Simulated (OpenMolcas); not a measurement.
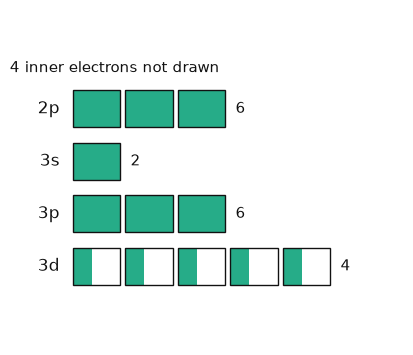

The outer shells of the leading configuration of the lowest level: a box for each of the 2l + 1 orbitals, shaded by the share of the shell that is filled, with the electron count at the right.

**Multiconfigurational calculation: Mn³⁺ (part 1 of 2)**

System: Mn³⁺, among 2 point charges of −2 e at 2.11 Å, linear (D∞h), whose field is part of the energies.
Method: state-averaged CASSCF, active space 4 electrons in the shell 3d, basis ANO-RCC-VTZP, DKH2 scalar Hamiltonian, spin-orbit coupling by RASSI with atomic mean-field integrals (OpenMolcas).

### Input file
```
&GATEWAY
Coord
1

Mn 0.0 0.0 0.0
Basis=ANO-RCC-VTZP
Group=XYZ
NoMove
AngMom=0.0 0.0 0.0
AMFI
XField
1 Angstrom 0
0.000000 0.000000 2.110000 -2.000000
&SEWARD
&RASSCF
FileOrb=start.orb
Symmetry=1
Spin=5
nActEl=4 0 0
Inactive=3 6
Ras2=5 0
CIRoot=5 5 1
SDav=5
CIMx=300
Iter=120 100
PrWF=0.3
OrbListing=Nothing
MaxOrb=0
>>> COPY $Project.JobIph JOB001
&RASSCF
FileOrb=start.orb
Symmetry=1
Spin=3
nActEl=4 0 0
Inactive=3 6
Ras2=5 0
CIRoot=45 45 1
SDav=45
CIMx=300
Iter=120 100
PrWF=0.3
OrbListing=Nothing
MaxOrb=0
>>> COPY $Project.JobIph JOB002
&RASSCF
FileOrb=start.orb
Symmetry=1
Spin=1
nActEl=4 0 0
Inactive=3 6
Ras2=5 0
CIRoot=50 50 1
SDav=50
CIMx=300
Iter=120 100
PrWF=0.3
OrbListing=Nothing
MaxOrb=0
>>> COPY $Project.JobIph JOB003
&RASSI
NrOfJobIphs=3 5 45 50
1 2 3 4 5
1 2 3 4 5 6 7 8 9 10 11 12 13 14 15 16 17 18 19 20 21 22 23 24 25 26 27
28 29 30 31 32 33 34 35 36 37 38 39 40 41 42 43 44 45
1 2 3 4 5 6 7 8 9 10 11 12 13 14 15 16 17 18 19 20 21 22 23 24 25 26 27
28 29 30 31 32 33 34 35 36 37 38 39 40 41 42 43 44 45 46 47 48 49 50
IphNames
JOB001
JOB002
JOB003
EJob
SpinOrbit
DIPRint=1.0
SOCoupling=1000.0
Subsets=2
Property=9
'ANGMOM' 1 'ANGMOM' 2 'ANGMOM' 3 'MLTPL  1' 1 'MLTPL  1' 2 'MLTPL  1' 3
'AMFI' 1 'AMFI' 2 'AMFI' 3
SOProperty=3
'ANGMOM' 1 'ANGMOM' 2 'ANGMOM' 3
```

The file start.orb holds starting orbitals from an earlier step. A driver script formed the levels outside the program, from RASSI's spin-orbit matrix and the active-space energies, averaged over the components of each term or state.

Run as:
```bash
OMP_NUM_THREADS=1 MOLCAS_MEM=1689 MOLCAS_PROJECT=a pymolcas a.inp > a.log  # once for each step of the input, in one work folder
```

### The program's output (extracts)
```
--- SEWARD ---
Basis set label: MN.ANO-RCC...6S5P3D2F1G.

      Electronic valence basis set:
      ------------------
      Associated Effective Charge  25.000000 au
      Associated Actual Charge     25.000000 au
      Nuclear Model: Point charge

      Shell  nPrim  nBasis  Cartesian Spherical Contaminant
         s      21       6        X
         p      15       5        X
         d      10       3                 X
         f       6       2                 X
         g       4       1                 X
                  Relativistic Douglas-Kroll-Hess integrals:
                    - DKH order of Hamiltonian: 2
                    - DKH order of Properties : 0
                  Atomic mean-field integrals
--- RASSCF ---
Wave function specifications:
      -----------------------------

      Number of closed shell electrons          18
      Number of electrons in active shells       4
      Max number of holes in RAS1 space          0
      Max nr of electrons in RAS3 space          0
      Number of inactive orbitals                9
      Number of active orbitals                  5
      Number of secondary orbitals              45
      Spin quantum number                      2.0
      State symmetry                             1
Orbital specifications:
      -----------------------

      Symmetry species                           1   2
                                                ag  au
      Frozen orbitals                            0   0
      Inactive orbitals                          3   6
      Active orbitals                            5   0
      RAS1 orbitals                              0   0
      RAS2 orbitals                              5   0
      RAS3 orbitals                              0   0
      Secondary orbitals                        22  23
      Deleted orbitals                           0   0
      Number of basis functions                 30  29
      Number of CSFs                             5
      Number of root(s) required                 5
      Iter CI   SX   CI       RASSCF       Energy    max ROT     max BLB   max BLB  Level Ln srch  Step   QN
          iter iter root      energy       change     param      element    value   shift minimum  type update
 Nr of preliminary CI iterations:   1
      Total energies have been shifted. Add                -1000.00 au
        1   1   10    0  -158.23025906    0.00E+00  -1.89E-01*   6  12 2 -3.61E-01*  0.00   0.00    SX    NO
        2   1   11    0  -158.39557179   -1.65E-01*  5.79E-02    4  10 2  2.28E-01*  0.17   0.00    SX    NO
        3   1   11    0  -158.41792920   -2.24E-02*  3.59E-02    6  12 2 -9.49E-02*  0.02   0.00    SX    NO
        4   1   11    0  -158.42249150   -4.56E-03*  2.23E-02    5  11 2  5.55E-02*  0.10   0.00    SX    NO
        5   1   10    0  -158.42416562   -1.67E-03*  8.88E-03    6  12 2 -3.09E-02*  0.05   0.64    QN   YES
        6   1    8    0  -158.42495985   -7.94E-04* -8.69E-04    6  12 2 -1.06E-03*  0.07   1.02    QN   YES
        7   1    7    0  -158.42496060   -7.47E-07*  3.38E-04    6  10 1 -2.18E-04*  0.07   0.76    QN   YES
        8   1    6    0  -158.42496072   -1.25E-07* -2.36E-05    5  11 2  3.33E-05   0.07   0.94    QN   YES
        9   1    5    0  -158.42496072   -1.48E-09   3.05E-06    6  12 2 -7.61E-06   0.07   0.89    QN   YES
      Convergence after  9 iterations
       10   1    5    0  -158.42496072   -4.91E-11   3.05E-06    6  12 2 -7.79E-07   0.07   0.89    QN   YES
      Natural orbitals and occupation numbers for root  1
      sym 1:   1.000000   0.000000   1.000000   1.000000   1.000000
      Natural orbitals and occupation numbers for root  2
      sym 1:   1.000000   1.000000   1.000000   0.000000   1.000000
      Natural orbitals and occupation numbers for root  3
      sym 1:   1.000000   1.000000  -0.000000   1.000000   1.000000
::    RASSCF root number  1 Total energy:  -1158.44815225
::    RASSCF root number  2 Total energy:  -1158.43401821
::    RASSCF root number  3 Total energy:  -1158.43401821
::    RASSCF root number  4 Total energy:  -1158.40430747
::    RASSCF root number  5 Total energy:  -1158.40430747
--- RASSCF ---
Wave function specifications:
      -----------------------------

      Number of closed shell electrons          18
      Number of electrons in active shells       4
      Max number of holes in RAS1 space          0
      Max nr of electrons in RAS3 space          0
      Number of inactive orbitals                9
      Number of active orbitals                  5
      Number of secondary orbitals              45
      Spin quantum number                      1.0
      State symmetry                             1
Orbital specifications:
      -----------------------

      Symmetry species                           1   2
                                                ag  au
      Frozen orbitals                            0   0
      Inactive orbitals                          3   6
      Active orbitals                            5   0
      RAS1 orbitals                              0   0
      RAS2 orbitals                              5   0
      RAS3 orbitals                              0   0
      Secondary orbitals                        22  23
      Deleted orbitals                           0   0
      Number of basis functions                 30  29
      Number of CSFs                            45
      Number of root(s) required                45
      Iter CI   SX   CI       RASSCF       Energy    max ROT     max BLB   max BLB  Level Ln srch  Step   QN
          iter iter root      energy       change     param      element    value   shift minimum  type update
 Nr of preliminary CI iterations:   1
      Total energies have been shifted. Add                -1000.00 au
        1   1   10    0  -158.26153303    0.00E+00  -1.75E-02    4  12 1 -1.64E-02*  0.05   0.00    SX    NO
        2   1   10    0  -158.26245627   -9.23E-04* -7.37E-03    6  12 2 -1.90E-02*  0.03   0.00    SX    NO
        3   1    9    0  -158.26260544   -1.49E-04* -4.69E-03    4  11 2  8.87E-03*  0.04   0.00    SX    NO
        4   1    9    0  -158.26265701   -5.16E-05* -2.72E-03    5  10 2 -5.96E-03*  0.04   0.00    SX    NO
        5   1    9    0  -158.26267570   -1.87E-05*  1.03E-03    5  10 2  3.57E-03*  0.04   0.62    QN   YES
        6   1    6    0  -158.26268702   -1.13E-05* -1.19E-05    4  12 1 -1.45E-05   0.04   1.01    QN   YES
        7   1    4    0  -158.26268702   -7.16E-10   2.94E-06    3  11 1  2.69E-06   0.04   0.98    QN   YES
      Convergence after  7 iterations
        8   1    4    0  -158.26268702   -1.43E-11   2.94E-06    6  12 2 -6.81E-07   0.04   0.98    QN   YES
      Natural orbitals and occupation numbers for root  1
      sym 1:   0.969678   1.000000   0.060643   1.000000   0.969678
      Natural orbitals and occupation numbers for root  2
      sym 1:   0.969678   1.000000   0.060643   1.000000   0.969678
      Natural orbitals and occupation numbers for root  3
      sym 1:   1.081776   0.778472   0.279504   0.778472   1.081776
::    RASSCF root number  1 Total energy:  -1158.33536562
::    RASSCF root number  2 Total energy:  -1158.33536562
::    RASSCF root number  3 Total energy:  -1158.33366435
::    RASSCF root number  4 Total energy:  -1158.33366435
::    RASSCF root number  5 Total energy:  -1158.32904690
::    RASSCF root number  6 Total energy:  -1158.32904690
::    RASSCF root number  7 Total energy:  -1158.32656022
::    RASSCF root number  8 Total energy:  -1158.32656022
::    RASSCF root number  9 Total energy:  -1158.32108878
::    RASSCF root number 10 Total energy:  -1158.31978979
::    RASSCF root number 11 Total energy:  -1158.31978979
::    RASSCF root number 12 Total energy:  -1158.31793632
::    RASSCF root number 13 Total energy:  -1158.31793632
::    RASSCF root number 14 Total energy:  -1158.31757856
::    RASSCF root number 15 Total energy:  -1158.31757856
::    RASSCF root number 16 Total energy:  -1158.31232208
::    RASSCF root number 17 Total energy:  -1158.30716452
::    RASSCF root number 18 Total energy:  -1158.30716452
::    RASSCF root number 19 Total energy:  -1158.30504428
::    RASSCF root number 20 Total energy:  -1158.30452154
::    RASSCF root number 21 Total energy:  -1158.30452154
::    RASSCF root number 22 Total energy:  -1158.29346790
::    RASSCF root number 23 Total energy:  -1158.29206605
::    RASSCF root number 24 Total energy:  -1158.29206605
::    RASSCF root number 25 Total energy:  -1158.28079415
::    RASSCF root number 26 Total energy:  -1158.28079415
::    RASSCF root number 27 Total energy:  -1158.27750253
::    RASSCF root number 28 Total energy:  -1158.27750253
::    RASSCF root number 29 Total energy:  -1158.27697103
::    RASSCF root number 30 Total energy:  -1158.27697103
--- RASSCF ---
Wave function specifications:
      -----------------------------

      Number of closed shell electrons          18
      Number of electrons in active shells       4
      Max number of holes in RAS1 space          0
      Max nr of electrons in RAS3 space          0
      Number of inactive orbitals                9
      Number of active orbitals                  5
      Number of secondary orbitals              45
      Spin quantum number                      0.0
      State symmetry                             1
Orbital specifications:
      -----------------------

      Symmetry species                           1   2
                                                ag  au
      Frozen orbitals                            0   0
      Inactive orbitals                          3   6
      Active orbitals                            5   0
      RAS1 orbitals                              0   0
      RAS2 orbitals                              5   0
      RAS3 orbitals                              0   0
      Secondary orbitals                        22  23
      Deleted orbitals                           0   0
      Number of basis functions                 30  29
      Number of CSFs                            50
      Number of root(s) required                50
      Iter CI   SX   CI       RASSCF       Energy    max ROT     max BLB   max BLB  Level Ln srch  Step   QN
          iter iter root      energy       change     param      element    value   shift minimum  type update
 Nr of preliminary CI iterations:   1
      Total energies have been shifted. Add                -1000.00 au
        1   1    9    0  -158.18213013    0.00E+00   8.63E-03    5  13 1 -8.32E-03*  0.04   0.00    SX    NO
        2   1    9    0  -158.18236155   -2.31E-04*  3.75E-03    6  12 2 -9.65E-03*  0.02   0.00    SX    NO
        3   1    9    0  -158.18240030   -3.87E-05* -2.38E-03    6  12 2  4.69E-03*  0.03   0.00    SX    NO
        4   1    9    0  -158.18241410   -1.38E-05*  1.41E-03    6  12 2 -3.20E-03*  0.03   0.00    SX    NO
        5   1    9    0  -158.18241935   -5.25E-06* -5.40E-04    6  12 2  1.95E-03*  0.03   0.62    QN   YES
        6   1    5    0  -158.18242269   -3.35E-06* -3.75E-06    8  16 1 -4.29E-06   0.03   1.00    QN   YES
        7   1    3    0  -158.18242269   -7.78E-11  -3.52E-07    3  11 1  9.23E-07   0.03   1.05    QN   YES
      Convergence after  7 iterations
        8   1    3    0  -158.18242269   -2.05E-12  -3.52E-07    6  12 2 -2.31E-07   0.03   1.05    QN   YES
      Natural orbitals and occupation numbers for root  1
      sym 1:   1.000000   1.000000   1.000000  -0.000000   1.000000
      Natural orbitals and occupation numbers for root  2
      sym 1:   1.000000   1.000000   1.000000  -0.000000   1.000000
      Natural orbitals and occupation numbers for root  3
      sym 1:   1.032307   0.835733   0.835733   0.263920   1.032307
::    RASSCF root number  1 Total energy:  -1158.28920139
::    RASSCF root number  2 Total energy:  -1158.28920139
::    RASSCF root number  3 Total energy:  -1158.27653589
::    RASSCF root number  4 Total energy:  -1158.27519274
::    RASSCF root number  5 Total energy:  -1158.27519274
::    RASSCF root number  6 Total energy:  -1158.27485400
::    RASSCF root number  7 Total energy:  -1158.27485400
::    RASSCF root number  8 Total energy:  -1158.27089071
::    RASSCF root number  9 Total energy:  -1158.27089071
::    RASSCF root number 10 Total energy:  -1158.26757007
::    RASSCF root number 11 Total energy:  -1158.26757007
::    RASSCF root number 12 Total energy:  -1158.26520219
::    RASSCF root number 13 Total energy:  -1158.26520219
::    RASSCF root number 14 Total energy:  -1158.25969010
::    RASSCF root number 15 Total energy:  -1158.25969010
::    RASSCF root number 16 Total energy:  -1158.25669556
::    RASSCF root number 17 Total energy:  -1158.25669556
::    RASSCF root number 18 Total energy:  -1158.25372019
::    RASSCF root number 19 Total energy:  -1158.25330702
::    RASSCF root number 20 Total energy:  -1158.25330702
::    RASSCF root number 21 Total energy:  -1158.24731245
::    RASSCF root number 22 Total energy:  -1158.24731245
::    RASSCF root number 23 Total energy:  -1158.24012927
::    RASSCF root number 24 Total energy:  -1158.24012927
::    RASSCF root number 25 Total energy:  -1158.23946158
::    RASSCF root number 26 Total energy:  -1158.21561821
::    RASSCF root number 27 Total energy:  -1158.21561821
::    RASSCF root number 28 Total energy:  -1158.21292049
::    RASSCF root number 29 Total energy:  -1158.21292049
::    RASSCF root number 30 Total energy:  -1158.19536940
```

(Continued in part 2.) Outcome of the run: converged.

Time and hardware: the OpenMolcas run behind this took 20 s on one thread of Arm Neoverse V2. The host was shared, so the time is rough.
